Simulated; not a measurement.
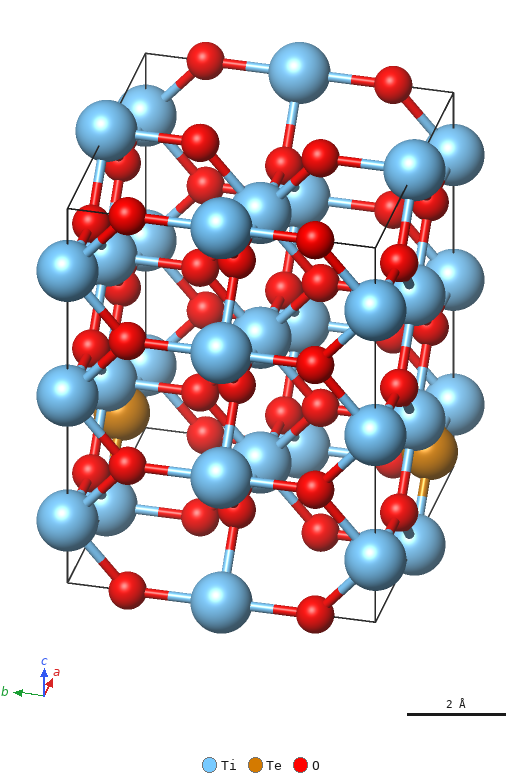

The input geometry (ball-and-stick view of the cell of the calculation, seen at an oblique angle).

**Ti$_{12}$TeO$_{23}$: geometry relaxation (part 1 of 4)**

- system: Ti$_{12}$TeO$_{23}$ (defect cell, 36 atoms in the cell)
- method: DFT, PBE, plane-wave PAW, default files, scalar-relativistic, no spin polarisation

The structure derives from a Materials Project entry. It belongs to a series of runs on one base structure; here: Te on a O site, charge +0, ions relaxed.

## Log
```
Warning: output.stress: scf.convergence.dr2_threshold = 1e-7 eV (the SCF's general default) is looser than the 3.6e-9 eV advised for a printed stress (1e-10 eV for each atom of the cell: 36). What an SCF threshold leaves in a stress goes as its square root, and in the free energy as the threshold itself, and one threshold admits the most on a small cell: of the crystals measured, under no hybrid functional and no lock of the moments, on runs that ended without the residual-converged pass, on stresses that held no estimate of that error, the worst erred by over 100 MPa in a component at 1e-7 eV an atom and by under 5 at 1e-10. Every solve of this run answers to scf.convergence.dr2_threshold, and the tensor of one is reported: a single SCF on the reported geometry and on this run's grids (its basis.xc_grid and basis.ecutrho_ratio typed), with scf.convergence.dr2_threshold at 3.6e-9 eV or tighter, prints it and tightens no other solve. Else set scf.convergence.dr2_threshold to 3.6e-9 eV or tighter. The threshold is an SCF's pass mark: one that does not reach it within its budget of iterations ends unconverged, or closes short of it on a stop that the run arms, and scf.convergence.dr2_threshold's page says what that costs each kind of run
Te: output.efg is read without spin–orbit coupling, which moves field gradients at and beside such atoms by some per cent and up to a factor of two; PAW files take it under magnetization.noncollinear and magnetization.spin_orbit
Engine: dft, aarch64-unknown-linux-gnu
Pseudopotentials: kind: paw
Pseudopotential: Ti, paw, valence charge 12, recommended cutoff 420 eV (normal), Ti.paw
Pseudopotential: Te, paw, valence charge 16, recommended cutoff 420 eV (normal), Te.paw
Pseudopotential: O, paw, valence charge 6, recommended cutoff 420 eV (normal), O.paw
Functional definition: PBE
  parameter kappa = 0.804
  parameter beta = 0.06672455060314922
  exchange = pbe_x(kappa = kappa, mu = beta*pi^2/3)
  correlation = pbe_c(beta = beta)
Crystal: 36 atoms, lattice volume = 375.675 Å³
Basis set: ecut = 420 eV, 7385 PW (Γ), exchange–correlation on 90×90×120 points (8 copies of the dense FFT grid, shifted against one another)
Bands: 185, of which v1, the nominal top of the filled ones, is band 149 counted from 1 (148 counted from 0)
Symmetry: 4 space group operations
Space group: Pmm2 (ITA 25), of the structure as read, at distance tolerance 7.2e-5 Å
k-points: 8 of 18 (time reversal used)
Non-local potential: Ti, projectors of the file, l = 0: 3, l = 1: 2, l = 2: 3, l = 3: 1
Non-local potential: Te, projectors of the file, l = 0: 2, l = 1: 2, l = 2: 2, l = 3: 2
Non-local potential: O, projectors of the file, l = 0: 2, l = 1: 2, l = 2: 1
PAW form: soft (Blöchl's): semilocal exchange-correlation on the pseudo side does not see the compensation charge
PAW one-centre angular grid: Ti, 590 points (default); XC on 64 Gauss nodes
PAW one-centre angular grid: Te, 590 points (default); XC on 64 Gauss nodes
PAW one-centre angular grid: O, 110 points (default); XC on 64 Gauss nodes
Initial density: superposition of atomic densities (neutral atoms: chi_scale 0, normalization atom), corrected by the library's trained network
Initial wavefunctions: pseudopotential atomic-orbital guess
Functional: x = pbe(κ = 0.804, μ = 0.2195149727645171), c = pbe(β = 0.06672455060314922)
SCF iter   1: F=—  HF=-50056.949611 eV  |F-HF|=—  |Δ(HF+E_count)|=         —  Δρ=6.56e-3  dr2=2.93e-1  ethr=1.77e-3  ⟨swp⟩=5.9  Hψ=5499  notcnv=0  defer=105
preconditioner: auto → Resta (q_TF=auto, 2.625 Å⁻¹)  ε∞=9.0  [insulator: Δε(μ)=1.408 eV  Ē_g=9.394 eV  σ=0.010 eV  W_gap=1.00  n_scr=122 (ndim 8)  ℏωp=26.5 eV  f_vac=0.019  D(μ)=0.00/eV (n_scr^D=0)  ε∞_Penn≈9.0]
SCF iter   2: F=—  HF=-50056.915834 eV  |F-HF|=—  |Δ(HF+E_count)|=   3.38e-2  Δρ=3.11e-3  dr2=3.57e-2  ethr=9.84e-5  ⟨swp⟩=3.0  Hψ=2600  notcnv=0  defer=229
SCF iter   3: F=—  HF=-50056.913660 eV  |F-HF|=—  |Δ(HF+E_count)|=   2.17e-3  Δρ=1.62e-3  dr2=1.54e-2  ethr=1.20e-5  ⟨swp⟩=3.1  Hψ=2454  notcnv=0  defer=229
SCF iter   4: F=—  HF=-50056.911908 eV  |F-HF|=—  |Δ(HF+E_count)|=   1.75e-3  Δρ=7.63e-4  dr2=3.43e-3  ethr=5.18e-6  ⟨swp⟩=2.5  Hψ=2039  notcnv=0  defer=229
SCF iter   5: F=—  HF=-50056.911461 eV  |F-HF|=—  |Δ(HF+E_count)|=   4.47e-4  Δρ=3.06e-4  dr2=4.20e-4  ethr=1.15e-6  ⟨swp⟩=2.2  Hψ=2234  notcnv=0  defer=229
SCF iter   6: F=—  HF=-50056.911494 eV  |F-HF|=—  |Δ(HF+E_count)|=   3.31e-5  Δρ=2.02e-4  dr2=1.61e-4  ethr=1.41e-7  ⟨swp⟩=2.0  Hψ=2007  notcnv=0  defer=229
SCF iter   7: F=-50056.911478 eV  HF=-50056.911485 eV  |F-HF|=7.01e-6  |Δ(HF+E_count)|=   9.04e-6  Δρ=7.61e-5  dr2=2.22e-5  ethr=7.55e-9  ⟨swp⟩=3.0  Hψ=5194  notcnv=0
SCF 1 converged in 7 iterations: F = -50056.911478 eV  dr2 = 2.22e-5
  greatest PAW one-centre occupation: 1.002 electrons in one spin orbital (limit 2), on the Te atom at site 12 (counted from 0), in its partial waves of l = 2
relax step   1: F+E_penalty+E_count = -50056.91147808 eV  Δ(F+E_penalty+E_count) = +0.000e0 eV  max|allowed force component| = 1.455e1 eV/Å  Δτ_max = 0.0000 Å  (7 SCF iters, dr2 threshold 2.25e-5 eV, accepted)
Initial density: handed on by an earlier stage of this run
Initial wavefunctions: those handed on with the density
iter 1 solved again at ethr=6.12e-4 eV; its pass at ethr=3.10e-3 eV (dr2=1.82e0 eV) is discarded
SCF iter   1: F=—  HF=-50064.963751 eV  |F-HF|=—  |Δ(HF+E_count)|=         —  Δρ=1.76e-2  dr2=1.84e0  ethr=6.12e-4  ⟨swp⟩=1.0  Hψ=5531  notcnv=0  defer=140
preconditioner: auto → Resta (q_TF=auto, 2.625 Å⁻¹)  ε∞=8.8  [insulator: Δε(μ)=0.499 eV  Ē_g=9.510 eV  σ=0.010 eV  W_gap=1.00  n_scr=122 (ndim 8)  ℏωp=26.5 eV  f_vac=0.015  D(μ)=0.00/eV (n_scr^D=0)  ε∞_Penn≈8.8]
SCF iter   2: F=—  HF=-50064.713044 eV  |F-HF|=—  |Δ(HF+E_count)|=   2.51e-1  Δρ=8.16e-3  dr2=2.35e-1  ethr=6.12e-4  ⟨swp⟩=3.8  Hψ=2302  notcnv=0  defer=140
SCF iter   3: F=—  HF=-50064.676377 eV  |F-HF|=—  |Δ(HF+E_count)|=   3.67e-2  Δρ=3.97e-3  dr2=7.03e-2  ethr=7.87e-5  ⟨swp⟩=2.5  Hψ=2590  notcnv=0  defer=235
SCF iter   4: F=—  HF=-50064.664313 eV  |F-HF|=—  |Δ(HF+E_count)|=   1.21e-2  Δρ=1.10e-3  dr2=5.01e-3  ethr=2.36e-5  ⟨swp⟩=3.5  Hψ=2125  notcnv=0  defer=235
SCF iter   5: F=—  HF=-50064.663623 eV  |F-HF|=—  |Δ(HF+E_count)|=   6.90e-4  Δρ=5.23e-4  dr2=1.14e-3  ethr=1.68e-6  ⟨swp⟩=2.0  Hψ=2597  notcnv=0  defer=235
SCF iter   6: F=—  HF=-50064.663507 eV  |F-HF|=—  |Δ(HF+E_count)|=   1.16e-4  Δρ=2.19e-4  dr2=2.30e-4  ethr=3.82e-7  ⟨swp⟩=2.1  Hψ=1959  notcnv=0  defer=235
SCF iter   7: F=—  HF=-50064.663501 eV  |F-HF|=—  |Δ(HF+E_count)|=   6.14e-6  Δρ=1.01e-4  dr2=4.14e-5  ethr=3.36e-8  ⟨swp⟩=2.5  Hψ=4534  notcnv=0
SCF iter   8: F=-50064.663497 eV  HF=-50064.663500 eV  |F-HF|=3.09e-6  |Δ(HF+E_count)|=   5.57e-7  Δρ=4.50e-5  dr2=7.71e-6  ethr=1.39e-8  ⟨swp⟩=3.4  Hψ=3901  notcnv=0
SCF 2 converged in 8 iterations: F = -50064.663497 eV  dr2 = 7.71e-6
[... from here on the iterations of each SCF are left out, up to the last one ...]
relax step   2: F+E_penalty+E_count = -50064.66349716 eV  Δ(F+E_penalty+E_count) = -7.752e0 eV  max|allowed force component| = 6.758e0 eV/Å  Δτ_max = 0.1950 Å  (8 SCF iters, dr2 threshold 1.00e-4 eV, accepted)
preconditioner: auto → Resta (q_TF=auto, 2.625 Å⁻¹)  ε∞=8.8  [insulator: Δε(μ)=0.785 eV  Ē_g=9.535 eV  σ=0.010 eV  W_gap=1.00  n_scr=122 (ndim 8)  ℏωp=26.5 eV  f_vac=0.013  D(μ)=0.00/eV (n_scr^D=0)  ε∞_Penn≈8.8]
SCF 3 converged in 8 iterations: F = -50066.427624 eV  dr2 = 1.64e-5
relax step   3: F+E_penalty+E_count = -50066.42762403 eV  Δ(F+E_penalty+E_count) = -1.764e0 eV  max|allowed force component| = 2.975e0 eV/Å  Δτ_max = 0.2000 Å  (8 SCF iters, dr2 threshold 1.00e-4 eV, accepted)
preconditioner: auto → Resta (q_TF=auto, 2.625 Å⁻¹)  ε∞=8.7  [insulator: Δε(μ)=0.362 eV  Ē_g=9.545 eV  σ=0.010 eV  W_gap=1.00  n_scr=122 (ndim 8)  ℏωp=26.5 eV  f_vac=0.017  D(μ)=0.00/eV (n_scr^D=0)  ε∞_Penn≈8.7]
SCF 4 converged in 7 iterations: F = -50067.783553 eV  dr2 = 1.73e-5
relax step   4: F+E_penalty+E_count = -50067.78355310 eV  Δ(F+E_penalty+E_count) = -1.356e0 eV  max|allowed force component| = 1.009e0 eV/Å  Δτ_max = 0.1288 Å  (7 SCF iters, dr2 threshold 1.00e-4 eV, accepted)
preconditioner: auto → Resta (q_TF=auto, 2.625 Å⁻¹)  ε∞=8.7  [insulator: Δε(μ)=0.157 eV  Ē_g=9.542 eV  σ=0.010 eV  W_gap=1.00  n_scr=122 (ndim 8)  ℏωp=26.5 eV  f_vac=0.016  D(μ)=0.02/eV (n_scr^D=0)  ε∞_Penn≈8.7]
SCF 5 converged in 7 iterations: F = -50068.090222 eV  dr2 = 1.24e-5
relax step   5: F+E_penalty+E_count = -50068.09022179 eV  Δ(F+E_penalty+E_count) = -3.067e-1 eV  max|allowed force component| = 6.145e-1 eV/Å  Δτ_max = 0.0853 Å  (7 SCF iters, dr2 threshold 1.00e-4 eV, accepted)
preconditioner: auto → Resta (q_TF=auto, 2.625 Å⁻¹)  ε∞=8.7  [insulator: Δε(μ)=0.271 eV  Ē_g=9.548 eV  σ=0.010 eV  W_gap=1.00  n_scr=122 (ndim 8)  ℏωp=26.5 eV  f_vac=0.016  D(μ)=0.00/eV (n_scr^D=0)  ε∞_Penn≈8.7]
SCF 6 converged in 6 iterations: F = -50068.142162 eV  dr2 = 3.41e-5
relax step   6: F+E_penalty+E_count = -50068.14216208 eV  Δ(F+E_penalty+E_count) = -5.194e-2 eV  max|allowed force component| = 3.561e-1 eV/Å  Δτ_max = 0.0675 Å  (6 SCF iters, dr2 threshold 4.35e-5 eV, accepted)
preconditioner: auto → Resta (q_TF=auto, 2.625 Å⁻¹)  ε∞=8.7  [insulator: Δε(μ)=0.365 eV  Ē_g=9.550 eV  σ=0.010 eV  W_gap=1.00  n_scr=122 (ndim 8)  ℏωp=26.5 eV  f_vac=0.016  D(μ)=0.00/eV (n_scr^D=0)  ε∞_Penn≈8.7]
SCF 7 converged in 5 iterations: F = -50068.162881 eV  dr2 = 3.08e-5
relax step   7: F+E_penalty+E_count = -50068.16288074 eV  Δ(F+E_penalty+E_count) = -2.072e-2 eV  max|allowed force component| = 9.844e-2 eV/Å  Δτ_max = 0.0344 Å  (5 SCF iters, dr2 threshold 4.26e-5 eV, accepted)
preconditioner: auto → Resta (q_TF=auto, 2.625 Å⁻¹)  ε∞=8.7  [insulator: Δε(μ)=0.330 eV  Ē_g=9.550 eV  σ=0.010 eV  W_gap=1.00  n_scr=122 (ndim 8)  ℏωp=26.5 eV  f_vac=0.017  D(μ)=0.00/eV (n_scr^D=0)  ε∞_Penn≈8.7]
SCF 8 converged in 8 iterations: F = -50068.165941 eV  dr2 = 2.75e-8
relax step   8: F+E_penalty+E_count = -50068.16594109 eV  Δ(F+E_penalty+E_count) = -3.060e-3 eV  max|allowed force component| = 3.107e-2 eV/Å  Δτ_max = 0.0152 Å  (8 SCF iters, accepted)
SCF iter   1: F=—  HF=-50068.169084 eV  |F-HF|=—  |Δ(HF+E_count)|=         —  Δρ=1.19e-3  dr2=3.57e-3  ethr=8.29e-6  ⟨swp⟩=3.8  Hψ=2974  notcnv=0  defer=239
preconditioner: auto → Resta (q_TF=auto, 2.625 Å⁻¹)  ε∞=8.7  [insulator: Δε(μ)=0.335 eV  Ē_g=9.553 eV  σ=0.010 eV  W_gap=1.00  n_scr=122 (ndim 8)  ℏωp=26.5 eV  f_vac=0.016  D(μ)=0.00/eV (n_scr^D=0)  ε∞_Penn≈8.7]
SCF iter   2: F=—  HF=-50068.168419 eV  |F-HF|=—  |Δ(HF+E_count)|=   6.65e-4  Δρ=6.26e-4  dr2=8.69e-4  ethr=1.20e-6  ⟨swp⟩=2.1  Hψ=2081  notcnv=0  defer=236
SCF iter   3: F=—  HF=-50068.168246 eV  |F-HF|=—  |Δ(HF+E_count)|=   1.73e-4  Δρ=3.06e-4  dr2=4.19e-4  ethr=2.92e-7  ⟨swp⟩=2.0  Hψ=2237  notcnv=0  defer=236
SCF iter   4: F=—  HF=-50068.168171 eV  |F-HF|=—  |Δ(HF+E_count)|=   7.49e-5  Δρ=6.68e-5  dr2=1.42e-5  ethr=1.41e-7  ⟨swp⟩=2.0  Hψ=1890  notcnv=0  defer=236
SCF iter   5: F=—  HF=-50068.167132 eV  |F-HF|=—  |Δ(HF+E_count)|=   1.04e-3  Δρ=3.92e-5  dr2=4.66e-6  ethr=4.78e-9  ⟨swp⟩=2.0  Hψ=2436  notcnv=0  defer=236
SCF iter   6: F=—  HF=-50068.167132 eV  |F-HF|=—  |Δ(HF+E_count)|=   1.60e-7  Δρ=1.45e-5  dr2=8.62e-7  ethr=1.56e-9  ⟨swp⟩=2.0  Hψ=2093  notcnv=0  defer=236
SCF iter   7: F=—  HF=-50068.167132 eV  |F-HF|=—  |Δ(HF+E_count)|=  7.49e-10  Δρ=6.47e-6  dr2=1.52e-7  ethr=2.89e-10  ⟨swp⟩=2.0  Hψ=1867  notcnv=0  defer=236
SCF iter   8: F=-50068.167132 eV  HF=-50068.167132 eV  |F-HF|=2.36e-8  |Δ(HF+E_count)|=   2.98e-8  Δρ=3.42e-6  dr2=4.84e-8  ethr=3.36e-11  ⟨swp⟩=4.0  Hψ=4373  notcnv=0
SCF 9 converged in 8 iterations: F = -50068.167132 eV  dr2 = 4.84e-8
relax step   9: F+E_penalty+E_count = -50068.16713219 eV  Δ(F+E_penalty+E_count) = -1.191e-3 eV  max|allowed force component| = 1.347e-2 eV/Å  Δτ_max = 0.0147 Å  (8 SCF iters, accepted)
```

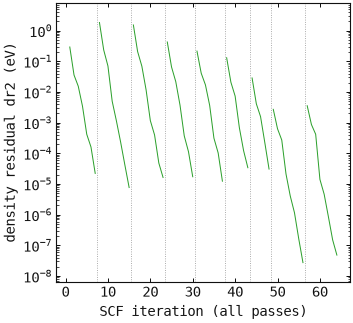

Convergence of the self-consistent field: density residual dr2 against the SCF iteration. The dotted lines part the SCF passes of the relaxation: geometry steps, rejected trials and re-solves on a re-selected basis. The 9 passes take 5 to 8 iterations each, 64 in all.

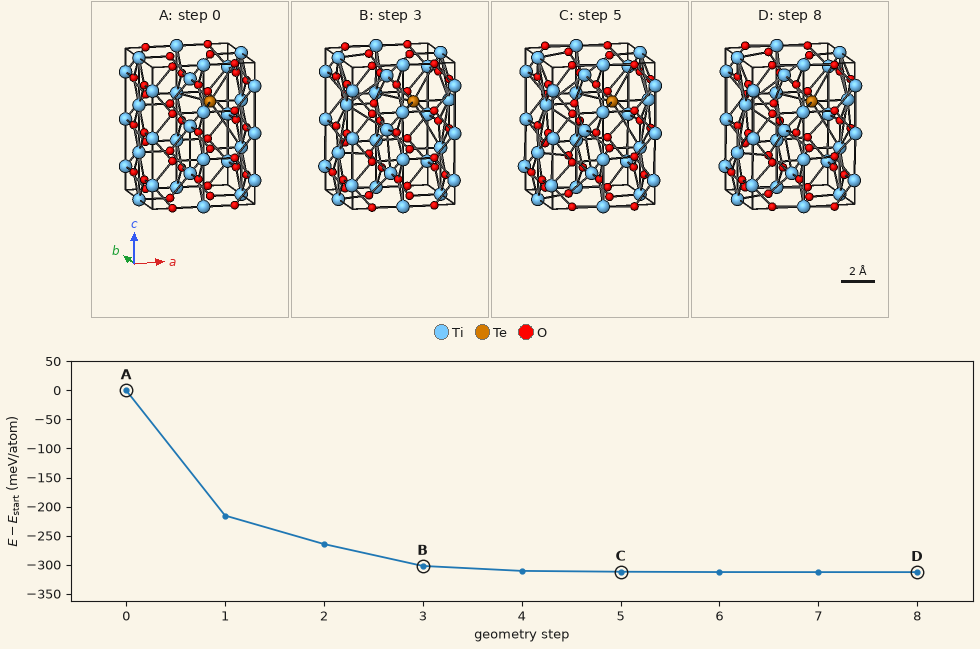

Frames of the relaxation (ball-and-stick view of the cell of the calculation (origin shifted), seen slightly off an axis) above the curves, on which the letters mark them (the first geometry is step 0 here and step 1 in the log).

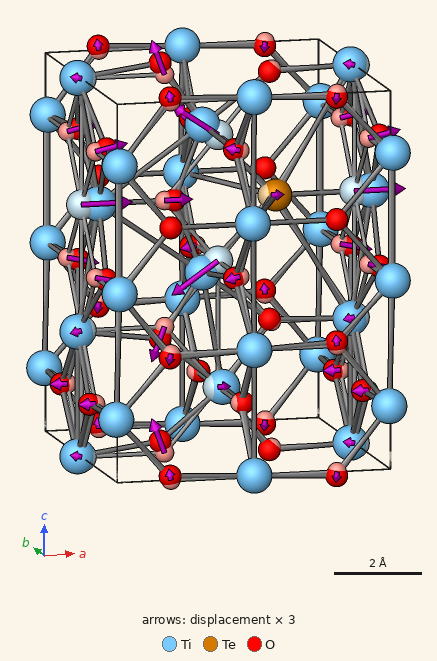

Start (faint) and end (solid) with the displacements as pink arrows, magnified 3 times (ball-and-stick view of the cell of the calculation (origin shifted), seen slightly off an axis). After 8 geometry steps the energy has fallen by 313 meV per atom. Largest force component: 15 eV/Å at the start, 0.013 eV/Å at the end. The largest moves, 0.45 Å, are those of Ti1 and Ti2. By element the largest moves are Ti 0.45 Å, O 0.30 Å, Te 0.11 Å. The cell doesn't change. Among the contacts that change: Ti1–Ti7 3.573 → 3.017 Å, Ti1–Te13 1.952 → 2.464 Å, Ti7–Te13 1.980 → 2.286 Å, Ti1–Ti3 2.959 → 2.746 Å. Among the angles that change: Ti1–O31–Ti2 98.6° → 137.7°, Ti1–O31–Ti7 130.7° → 111.1°, Ti3–O32–Ti8 130.7° → 148.5°. (Atoms are counted from 1 in the order of the input.)

```
NSCF: frozen V_eff on 8 k-points
the band table was solved once a step of the walk had ended and its energy, with any forces and stress, was formed, with the checks that follow a solve (6184 applications of the Hamiltonian). They found nothing against the state; the energy, forces and stress were not computed again (output.eigenvalues in the input reference)
SCF converged after 8 iterations
Free energy (F): -50068.167132 eV
Harris-Foulkes:  -50068.167132 eV  (|F-HF|=2.36e-8)
Internal energy: -50068.167132 eV  (E = F + TS)
E sigma→0 (E₀):  -50068.167132 eV
Fermi energy:    11.678732 eV
--- Per-component energies (eV) ---
  E_band       = -2299.549591
  E_kinetic    = 7528.742093
  E_local      = -18707.422133  (includes V_loc(G=0)·N_el)
  E_nonlocal   = 832.733996
  E_hartree    = 7512.762965
  E_xc         = -3017.895959
  E_vxc        = -3769.305426  (∫ρ·V_xc dr)
  E_paw        = -20844.373831  (= ΣΔE_a)
  E_vpaw       = -3209.888014  (= ΣTr[D̂ρ^β])
  E_aug_tail   = 0.058434  (compensation charges beyond the density's cutoff)
  E_ewald      = -23372.772698
  E_smearing   = -0.000000  (= −TS)
  E_closure    = -0.000000  (closes the sum)
  Σ components = -50068.167132   (vs F -50068.167132, Δ=0.00e0)
```

Time and hardware: the run behind this (36 atoms in its input) needed 11 min of wall time on one thread of Arm Neoverse V1, with a peak memory of 1.1 GiB. Launch command: `dft run input.yaml --threads 1 --pin off --max-ram 3072MiB --backend cpu --events-out ev --progress --plain --runs-dir out`. The host was shared with other jobs. The program was a development build.
